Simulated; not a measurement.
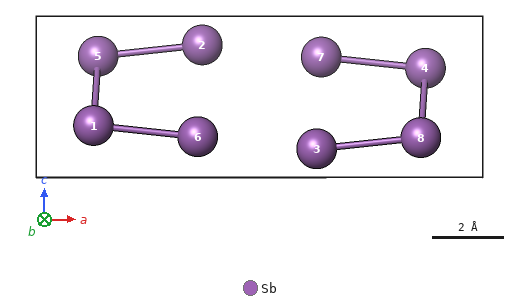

**Figure 1.** The structure as given in the input (ball-and-stick view of the cell of the calculation, along the b axis; atoms are numbered from 1 in the order of the input). Near neighbours in the crystal (not all of them lie inside the picture): Sb has 3 Sb at 2.94 to 2.99 Å.

**Band-structure calculation, with input and output: Sb**

System: Sb (Pnma, 8 atoms in the cell).
Method: DFT PBE, scalar-relativistic, plane waves, PAW, no spin polarisation.

The structure was made by a generator, so it may or may not be a known phase. Figures and captions count atoms from 1; the log counts them from 0 in places.

Output:
```
scf.n_extra_bands = 20 over 60 filled bands (N_el = 120.0): the run solves 80 bands
Engine: dft, aarch64-unknown-linux-gnu
Pseudopotentials: kind: paw
Pseudopotential: Sb, paw, valence charge 15, recommended cutoff 420 eV (normal), Sb.paw
Functional definition: PBE
  parameter kappa = 0.804
  parameter beta = 0.06672455060314922
  exchange = pbe_x(kappa = kappa, mu = beta*pi^2/3)
  correlation = pbe_c(beta = beta)
Crystal: 8 atoms, lattice volume = 254.643 Å³
Basis set: ecut = 420 eV, 4979 PW (Γ), exchange–correlation on 180×60×64 points (8 copies of the dense FFT grid, shifted against one another)
Bands: 80, of which v1, the nominal top of the filled ones, is band 60 counted from 1 (59 counted from 0)
Symmetry: 8 space group operations
Space group: Pnma (ITA 62), of the structure as read, at distance tolerance 6.3e-5 Å
k-points: 90 of 320
Non-local potential: Sb, projectors of the file, l = 0: 2, l = 1: 2, l = 2: 2, l = 3: 2
PAW form: soft (Blöchl's): semilocal exchange-correlation on the pseudo side does not see the compensation charge
PAW one-centre angular grid: Sb, 590 points (default); XC on 64 Gauss nodes
Initial density: superposition of atomic densities (neutral atoms: chi_scale 0, normalization atom), corrected by the library's trained network
Initial wavefunctions: pseudopotential atomic-orbital guess
Functional: x = pbe(κ = 0.804, μ = 0.2195149727645171), c = pbe(β = 0.06672455060314922)
SCF iter   1: F=—  HF=-51875.584079 eV  |F-HF|=—  |Δ(HF+E_count)|=         —  Δρ=1.90e-3  dr2=1.21e-2  ethr=1.77e-3  ⟨swp⟩=8.4  Hψ=32036  notcnv=0  defer=314
preconditioner: auto → LDOS  [metal: Δε(μ)=0.015 eV  Ē_g=9.175 eV  σ=0.100 eV  W_gap=0.08  n_scr=60 (ndim 8)  ℏωp=14.7 eV  f_vac=0.012  D(μ)=1.23/eV (n_scr^D=2)  β→1.0]
SCF iter   2: F=—  HF=-51875.581002 eV  |F-HF|=—  |Δ(HF+E_count)|=   3.08e-3  Δρ=1.44e-3  dr2=9.95e-3  ethr=1.01e-5  ⟨swp⟩=2.1  Hψ=13714  notcnv=0  defer=345
SCF iter   3: F=—  HF=-51875.577823 eV  |F-HF|=—  |Δ(HF+E_count)|=   3.18e-3  Δρ=3.64e-4  dr2=8.67e-4  ethr=8.29e-6  ⟨swp⟩=2.0  Hψ=11422  notcnv=0  defer=345
SCF iter   4: F=—  HF=-51875.577654 eV  |F-HF|=—  |Δ(HF+E_count)|=   1.70e-4  Δρ=1.27e-4  dr2=7.60e-5  ethr=7.22e-7  ⟨swp⟩=2.0  Hψ=11363  notcnv=0  defer=345
SCF iter   5: F=—  HF=-51875.577676 eV  |F-HF|=—  |Δ(HF+E_count)|=   2.22e-5  Δρ=3.04e-5  dr2=1.74e-6  ethr=6.33e-8  ⟨swp⟩=2.5  Hψ=10773  notcnv=0  defer=345
SCF iter   6: F=—  HF=-51875.577677 eV  |F-HF|=—  |Δ(HF+E_count)|=   6.81e-7  Δρ=9.85e-6  dr2=2.10e-7  ethr=1.45e-9  ⟨swp⟩=2.0  Hψ=11422  notcnv=0  defer=345
SCF iter   7: F=-51875.577677 eV  HF=-51875.577677 eV  |F-HF|=3.15e-9  |Δ(HF+E_count)|=   2.32e-7  Δρ=1.51e-6  dr2=4.80e-9  ethr=8.33e-11  ⟨swp⟩=18.2  Hψ=55211  notcnv=0
SCF 1 converged in 7 iterations: F = -51875.577677 eV  dr2 = 4.80e-9
  greatest PAW one-centre occupation: 0.996 electrons in one spin orbital (limit 2), on the Sb atom at site 7 (counted from 0), in its partial waves of l = 2
```

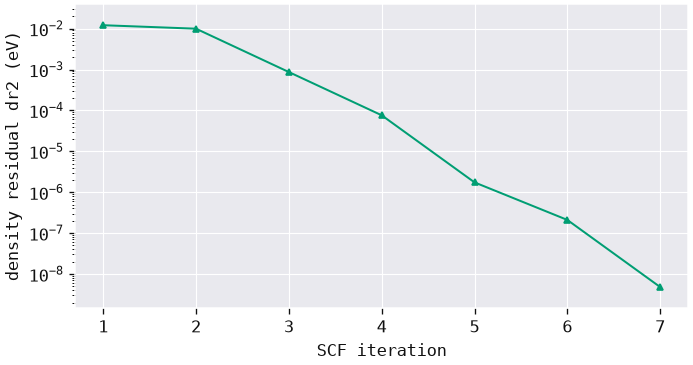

**Figure 2.** Convergence of the self-consistent field: density residual dr2 against the SCF iteration. The residual falls at every step.

```
NSCF: frozen V_eff on 172 k-points
NSCF: frozen V_eff on 126 k-points
SCF converged after 7 iterations
Free energy (F): -51875.577677 eV
Harris-Foulkes:  -51875.577677 eV  (|F-HF|=3.15e-9)
Internal energy: -51875.571367 eV  (E = F + TS)
E sigma→0 (E₀):  -51875.574522 eV
Entropy (-TS):   -0.006309 eV (-0.789 meV/atom)
Fermi energy:    9.119965 eV
--- Per-component energies (eV) ---
  E_band       = -1436.901778
  E_kinetic    = 1651.022734
  E_local      = -13193.965687  (includes V_loc(G=0)·N_el)
  E_nonlocal   = 2895.983978
  E_hartree    = 5964.783896
  E_xc         = -1105.426745
  E_vxc        = -767.022546  (∫ρ·V_xc dr)
  E_paw        = -36601.084429  (= ΣΔE_a)
  E_vpaw       = -3952.488342  (= ΣTr[D̂ρ^β])
  E_aug_tail   = -0.000012  (compensation charges beyond the density's cutoff)
  E_ewald      = -11486.885103
  E_smearing   = -0.006309  (= −TS)
  E_closure    = -0.000000  (closes the sum)
  Σ components = -51875.577677   (vs F -51875.577677, Δ=0.00e0)
--- Forces (eV/Å), atoms counted from 1 ---
  atom   1  Sb    -0.00777073     0.00000000     0.00173507
  atom   2  Sb     0.00777073     0.00000000     0.00173507
  atom   3  Sb    -0.00777073     0.00000000    -0.00173507
  atom   4  Sb     0.00777073     0.00000000    -0.00173507
  atom   5  Sb    -0.00507561     0.00000000    -0.00144829
  atom   6  Sb     0.00507561     0.00000000    -0.00144829
  atom   7  Sb    -0.00507561     0.00000000     0.00144829
  atom   8  Sb     0.00507561     0.00000000     0.00144829
  max |Σ_I F_I| component: 0.00e0 eV/Å
--- Stress (GPa, compression-positive) ---
        0.017135       0.000000       0.000000
        0.000000       0.019988       0.000000
        0.000000       0.000000       0.026631
  P = ⅓ Tr σ = 0.0213 GPa (0.213 kbar)
--- Band table (eV; the first three rows and the last of 90) ---
  k-point 0: bands = ["-20.0814", "-20.0805", "-20.0776", "-20.0765", "-20.0688", "-20.0427", "-20.0070", "-20.0048", "-20.0003", "-19.9994", "-19.9982", "-19.9920", "-19.9900", "-19.9864", "-19.9778", "-19.9763", "-19.9682", "-19.9650", "-19.9554", "-19.9537", "-19.9307", "-19.9260", "-19.9259", "-19.9217", "-19.9182", "-19.9180", "-19.9049", "-19.9026", "-19.9021", "-19.8993", "-19.8988", "-19.8974", "-19.8944", "-19.8902", "-19.8579", "-19.8340", "-19.8336", "-19.8316", "-19.8312", "-19.8302", "-3.0807", "-2.5969", "-1.8704", "-0.8853", "1.6460", "2.0788", "3.0776", "3.7026", "4.3778", "5.6120", "5.8707", "6.0905", "6.3400", "6.4291", "6.7093", "6.8763", "7.6008", "7.6114", "7.6462", "7.7946", "10.5191", "10.8522", "11.3539", "11.4563", "11.9115", "12.0588", "12.0941", "12.1628", "12.5712", "13.2736", "13.5419", "13.7010", "13.7759", "14.0400", "14.5353", "14.5927", "14.8005", "14.9271", "15.9175", "16.1398"]
  k-point 1: bands = ["-20.0761", "-20.0754", "-20.0726", "-20.0716", "-20.0663", "-20.0403", "-20.0067", "-20.0030", "-19.9984", "-19.9975", "-19.9968", "-19.9935", "-19.9887", "-19.9851", "-19.9798", "-19.9756", "-19.9692", "-19.9656", "-19.9559", "-19.9541", "-19.9296", "-19.9263", "-19.9244", "-19.9189", "-19.9175", "-19.9170", "-19.9060", "-19.9043", "-19.9038", "-19.9004", "-19.9002", "-19.8988", "-19.8946", "-19.8912", "-19.8603", "-19.8395", "-19.8391", "-19.8371", "-19.8367", "-19.8328", "-2.9855", "-2.5009", "-1.7906", "-0.8150", "1.3133", "1.7663", "2.6635", "3.6080", "4.1366", "5.9133", "5.9856", "6.3825", "6.4558", "6.6193", "6.9790", "7.0443", "7.3925", "7.7120", "7.9337", "7.9534", "10.2556", "11.0804", "11.1506", "11.5833", "11.6848", "11.7198", "11.8082", "12.0254", "12.0749", "12.6443", "13.2969", "13.4761", "13.6120", "13.6978", "14.5008", "14.5456", "14.6198", "14.9401", "16.2795", "16.4760"]
  k-point 2: bands = ["-20.0624", "-20.0617", "-20.0597", "-20.0591", "-20.0587", "-20.0332", "-20.0108", "-19.9985", "-19.9936", "-19.9935", "-19.9929", "-19.9928", "-19.9851", "-19.9849", "-19.9803", "-19.9747", "-19.9722", "-19.9676", "-19.9580", "-19.9554", "-19.9252", "-19.9238", "-19.9216", "-19.9188", "-19.9152", "-19.9123", "-19.9092", "-19.9088", "-19.9080", "-19.9036", "-19.9032", "-19.9023", "-19.8959", "-19.8904", "-19.8674", "-19.8537", "-19.8532", "-19.8516", "-19.8511", "-19.8403", "-2.7055", "-2.2175", "-1.5827", "-0.6590", "0.6199", "1.1358", "1.8216", "2.8385", "4.3048", "6.3211", "6.5747", "6.7635", "6.7949", "6.9775", "7.1128", "7.2583", "7.7656", "7.9766", "8.2327", "8.7366", "9.6538", "10.3478", "10.5291", "10.8574", "11.0104", "11.1314", "11.2129", "11.5047", "11.9509", "12.2561", "12.4776", "13.4670", "13.7803", "14.1039", "14.2483", "14.7530", "14.7652", "15.3857", "16.5582", "16.6499"]
  k-point 89: bands = ["-20.0588", "-20.0588", "-20.0588", "-20.0588", "-20.0092", "-20.0092", "-20.0092", "-20.0092", "-19.9903", "-19.9903", "-19.9903", "-19.9903", "-19.9666", "-19.9666", "-19.9666", "-19.9666", "-19.9489", "-19.9489", "-19.9489", "-19.9489", "-19.9420", "-19.9420", "-19.9420", "-19.9420", "-19.9212", "-19.9212", "-19.9212", "-19.9212", "-19.9115", "-19.9115", "-19.9115", "-19.9115", "-19.8937", "-19.8937", "-19.8937", "-19.8937", "-19.8420", "-19.8420", "-19.8420", "-19.8420", "-0.6467", "-0.6467", "-0.6467", "-0.6467", "0.9192", "0.9192", "0.9192", "0.9192", "4.1866", "4.1866", "4.1866", "4.1866", "5.3202", "5.3202", "5.3202", "5.3202", "6.9845", "6.9845", "6.9845", "6.9845", "11.4418", "11.4418", "11.4418", "11.4418", "12.9051", "12.9051", "12.9051", "12.9051", "14.2178", "14.2178", "14.2178", "14.2178", "15.6228", "15.6228", "15.6228", "15.6228", "16.8126", "16.8126", "16.8126", "16.8126"]
--- Löwdin populations: 8 sites ---
  site symbol       q [e]
     0     Sb     14.9752
     1     Sb     14.9752
     2     Sb     14.9752
     3     Sb     14.9752
     4     Sb     14.9563
     5     Sb     14.9563
     6     Sb     14.9563
     7     Sb     14.9563
  spilling = 0.002283 (of n_electrons = 120.000000)
--- Bader charges: 8 sites ---
  site symbol  charge [e]  shift [e]
     0     Sb     -0.0115     0.0000
     1     Sb     -0.0115     0.0000
     2     Sb     -0.0115     0.0000
     3     Sb     -0.0116     0.0000
     4     Sb      0.0115     0.0000
     5     Sb      0.0115     0.0000
     6     Sb      0.0115     0.0000
     7     Sb      0.0115     0.0000
  estimated error of the sums over rays = 3.8e-4 e
```

File bader_charges.tsv:
```
# site	symbol	x_ang	y_ang	z_ang	partial_charge_e	electrons	volume_ang3	relative_density_drop	shared_charge_e	partial_wave_shift_e
# quadrature_error_electrons = 3.8e-4
0	Sb	1.6313	1.0882	1.4807	-0.01153	51.01153	31.94	-	-0.01153	0.00000
1	Sb	4.7331	3.2646	3.7787	-0.01154	51.01154	31.94	-	-0.01154	0.00000
2	Sb	7.9956	1.0882	0.8173	-0.01153	51.01153	31.94	-	-0.01153	0.00000
3	Sb	11.0974	3.2646	3.1153	-0.01155	51.01155	31.94	-	-0.01155	0.00000
4	Sb	1.7628	3.2646	3.4597	0.01153	50.98847	31.72	-	0.01153	0.00000
5	Sb	4.6015	1.0882	1.1617	0.01155	50.98845	31.72	-	0.01155	0.00000
6	Sb	8.1272	3.2646	3.4343	0.01153	50.98847	31.72	-	0.01153	0.00000
7	Sb	10.9658	1.0882	1.1363	0.01155	50.98845	31.72	-	0.01155	0.00000
```

File populations.tsv:
```
# site	symbol	l	j	q
# orbitals = lowdin
# n_electrons = 120.000000
# spilling = 0.002283
0	Sb	0_5S	-	1.809254
0	Sb	1_5P	-	3.168162
0	Sb	2_4D	-	9.997774
1	Sb	0_5S	-	1.809254
1	Sb	1_5P	-	3.168162
1	Sb	2_4D	-	9.997774
2	Sb	0_5S	-	1.809254
2	Sb	1_5P	-	3.168162
2	Sb	2_4D	-	9.997774
3	Sb	0_5S	-	1.809254
3	Sb	1_5P	-	3.168162
3	Sb	2_4D	-	9.997774
4	Sb	0_5S	-	1.813007
4	Sb	1_5P	-	3.145473
4	Sb	2_4D	-	9.997836
5	Sb	0_5S	-	1.813007
5	Sb	1_5P	-	3.145473
5	Sb	2_4D	-	9.997836
6	Sb	0_5S	-	1.813007
6	Sb	1_5P	-	3.145473
6	Sb	2_4D	-	9.997836
7	Sb	0_5S	-	1.813007
7	Sb	1_5P	-	3.145473
7	Sb	2_4D	-	9.997836
```

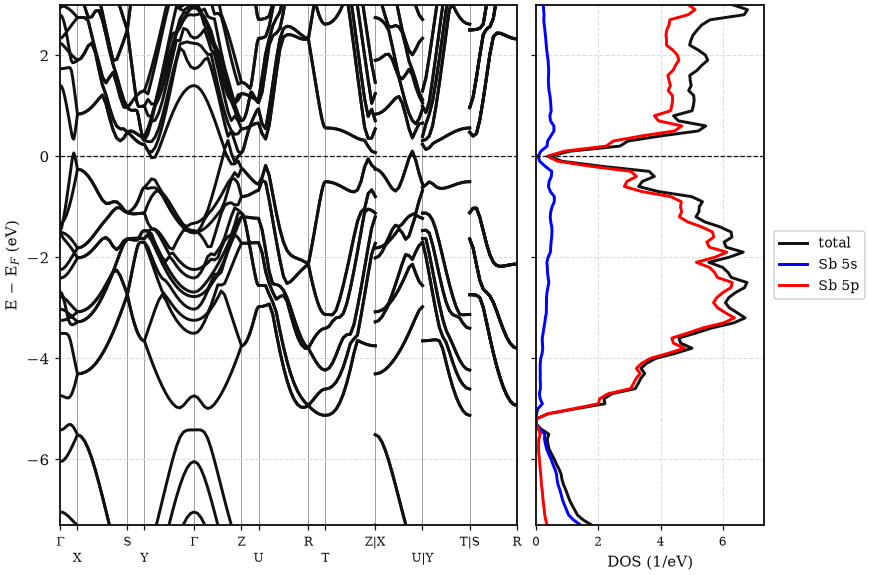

**Figure 3.** Band structure along Γ–X–S–Y–Γ–Z–U–R–T–Z|X–U|Y–T|S–R and density of states (projected on Löwdin-orthogonalised atomic shells), with energies from the Fermi level. Bands cross the Fermi level: a metal at this level of theory.

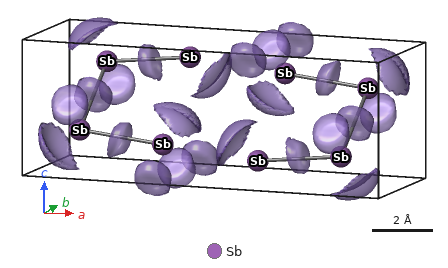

**Figure 4.** Isosurface of the electron localisation function at 0.55 (purple), seen slightly off an axis. Only the valence region is drawn (cores and ρ < 0.01 e/Å³ removed). Sticks mark near contacts. The outline is the cell set on symmetry axes. Values along the shortest contacts: Sb–Sb (2.94 Å): the ELF peaks at about 0.65 between the atoms. Sb–Sb (2.99 Å): the ELF peaks at about 0.65 between the atoms. Core electrons are frozen (PAW), so the fields are smoothed inside the atomic spheres.

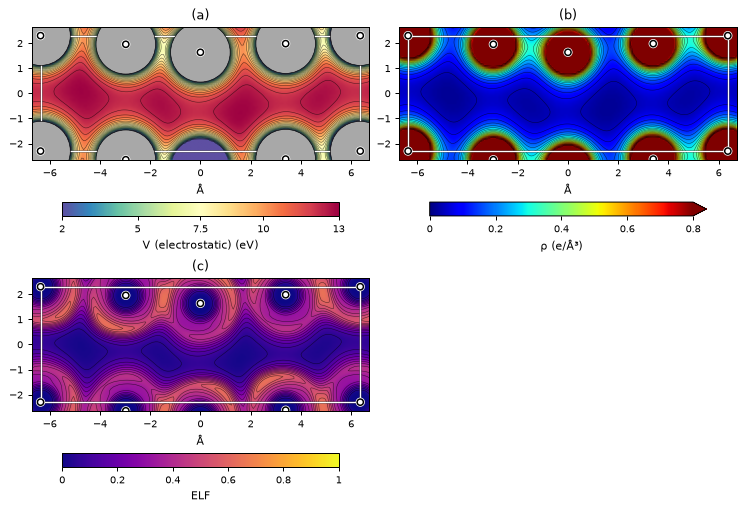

**Figure 5.** (a) electrostatic potential energy of an electron; (b) valence electron density; (c) ELF on the (010) plane of the conventional cell. Circles mark the nuclei in the plane (Sb). Grey discs, where drawn, cover atomic cores. The section cuts through Sb sites. Sb–Sb (2.99 Å): ρ is about 0.31 e/Å³ halfway; the ELF peaks at about 0.65 between the atoms. Away from the nuclei the density in this plane falls to 0.02 e/Å³ at its lowest. Outside the cores the potential energy rises away from the atoms and is highest about 2.6 Å from the nearest atoms; outside the discs it spans about 10 eV, and its zero is arbitrary.

The run was set up as follows.

The input:
```yaml
crystal:
  lattice:
    - [12.728679787, 0.0, 0.0]
    - [0.0, 4.3527792054, 0.0]
    - [0.0, 0.0, 4.5960189306]
  atoms:
    - { symbol: Sb, position: [0.1281564285, 0.25, 0.3221718332] }
    - { symbol: Sb, position: [0.3718435715, 0.75, 0.8221718332] }
    - { symbol: Sb, position: [0.6281564285, 0.25, 0.1778281668] }
    - { symbol: Sb, position: [0.8718435715, 0.75, 0.6778281668] }
    - { symbol: Sb, position: [0.1384939918, 0.75, 0.7527571293] }
    - { symbol: Sb, position: [0.3615060082, 0.25, 0.2527571293] }
    - { symbol: Sb, position: [0.6384939918, 0.75, 0.7472428707] }
    - { symbol: Sb, position: [0.8615060082, 0.25, 0.2472428707] }
basis:
  ecutwfc: 420
kpoints:
  mp_grid: { grid: [4, 10, 8] }
  band_path:
    path:
      - [[0.0, 0.0, 0.0], [0.5, 0.0, 0.0], [0.5, 0.5, 0.0], [0.0, 0.5, 0.0], [0.0, 0.0, 0.0], [0.0, 0.0, 0.5], [0.5, 0.0, 0.5], [0.5, 0.5, 0.5], [0.0, 0.5, 0.5], [0.0, 0.0, 0.5]]
      - [[0.5, 0.0, 0.0], [0.5, 0.0, 0.5]]
      - [[0.0, 0.5, 0.0], [0.0, 0.5, 0.5]]
      - [[0.5, 0.5, 0.0], [0.5, 0.5, 0.5]]
    npoints: 14
hamiltonian:
  xc: pbe
scf:
  occupations: { method: gaussian, width: 0.1 }
  n_extra_bands: 20
output:
  forces: true
  stress: true
  eigenvalues: true
  populations: true
  dos: { projected: true, de: 0.02, nscf_kmesh: { grid: [5, 12, 10] } }
  bader: true
  write_density: true
  write_potential: true
  elf: true
  volumetric_format: npy
```

Launched with:
```bash
dft run input.yaml --threads 1 --pin off --max-ram 2560MiB --backend cpu --events-out ev --progress --plain --runs-dir out
```

Results in brief:

| quantity | value |
| --- | --- |
| outcome | converged |
| space group (tolerance 0.01 Å) | Pnma (62) |
| electrons treated | 120 |
| free energy | −51875.5777 eV |
| Fermi energy | 9.120 eV |
| gap on the k-point mesh | none (metallic) |
| pressure | 0.02 GPa |
| largest force (length of the vector) | 0.008 eV/Å |
| hardware | 1 thread of Arm Neoverse V1, 24 GiB of memory available, shared host |
| wall time | 7.8 min |
| peak memory | 2.1 GiB |
